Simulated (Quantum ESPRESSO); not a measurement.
# The K absorption edge of Mg in polarised light

Magnesium (Mg), hexagonal, space group P6₃/mmc (No. 194), a = 3.209 Å and c = 5.210 Å. Nearest to the absorbing atom are 12 Mg at 3.20 to 3.21 Å. The Mg K edge was computed with PBE in Quantum ESPRESSO's XSpectra, from dipole transitions into the empty bands. One of the 6 atoms of the repeated cell carries a core hole, and the excited electron sits in the lowest empty state. The lines are broadened by a Lorentzian of 0.4 eV half width that widens to 1.75 eV at 25 eV.

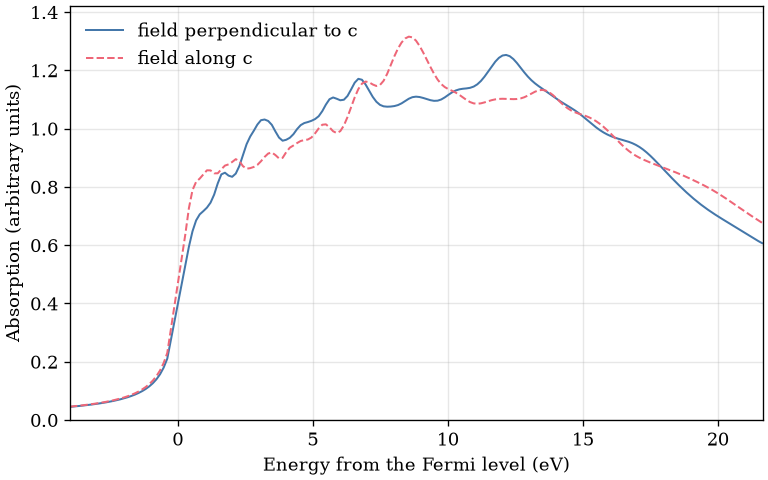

The highest maximum belongs to the field along c, at 8.6 eV; the curve for the field perpendicular to c peaks at 12.1 eV with 95 % of that height. At a K edge the field picks out the empty p states that point along it, so the difference shows how these are oriented. The curves are means over the equivalent atoms of the cell. With holes 5.6 Å apart the shape may not be converged with the size of the cell.

Measured cost of the runs behind these results (PBE, Mg, cutoff 40 Ry), all on 4 MPI ranks of Intel Xeon Platinum 8124M at 3.00GHz (Skylake/Cascade Lake), shared host:

| program | run | atoms | k-mesh | core hole | wall time |
| --- | --- | --- | --- | --- | --- |
| Quantum ESPRESSO's pw.x | SCF | 2 | 10×10×5 | – | 3.8 s |
| Quantum ESPRESSO's pw.x | SCF | 6 | 6×6×6 | XCH | 19 s |
| Quantum ESPRESSO's xspectra.x | absorption spectrum | 6 | 7×7×7 | XCH | 6.5 min |

Each time is that of one step. Some steps read the files of earlier runs, which need not all be listed here.

[This study's Quantum ESPRESSO runs used version 7.5.]
